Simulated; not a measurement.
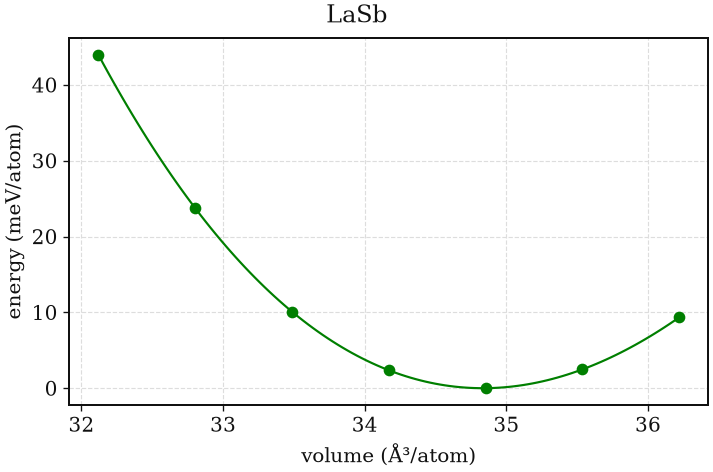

Plotted: energy against volume for LaSb, space group Fm-3m (No. 225).

Structure:
```xyz
2
Lattice="0.0000 3.2450 3.2450 3.2450 0.0000 3.2450 3.2450 3.2450 0.0000" Properties=species:S:1:pos:R:3 pbc="T T T"
La    0.0000    0.0000    0.0000
Sb    3.2450    3.2450    3.2450
```

Method: plane-wave DFT, no spin polarisation; energies at scaled volumes of the given cell, shape and fractions fixed, counted from the fit's minimum, third-order Birch-Murnaghan fit. Level: PBE0.

| setting | value |
| --- | --- |
| k mesh | 4×4×4 |
| occupations | Fermi–Dirac |
| smearing width | 0.05 eV |
| potentials | built-in PAW |
| wave cutoff | 420 eV |
| density cutoff | 1680 eV |

From this curve and the settings, what does the calculation give for the pressure at the same points?

The pressure falls from 5.57 GPa at volume 32.12 Å³/atom to −2.09 GPa at 36.22 Å³/atom, and changes sign near 34.84 Å³/atom.

```
volume (Å³/atom)  pressure (GPa)
           32.12            5.57
           32.80            3.95
           33.49            2.49
           34.17            1.16
           34.85           -0.03
           35.54           -1.11
           36.22           -2.09
```

Limits of the calculation: state may lie high.

The PBE0 equation of state behind this (2 atoms in its input) took 1.8 min of wall time on 2 threads of AMD EPYC 7R13 (Zen 3). The host was shared, and the program was a development build.
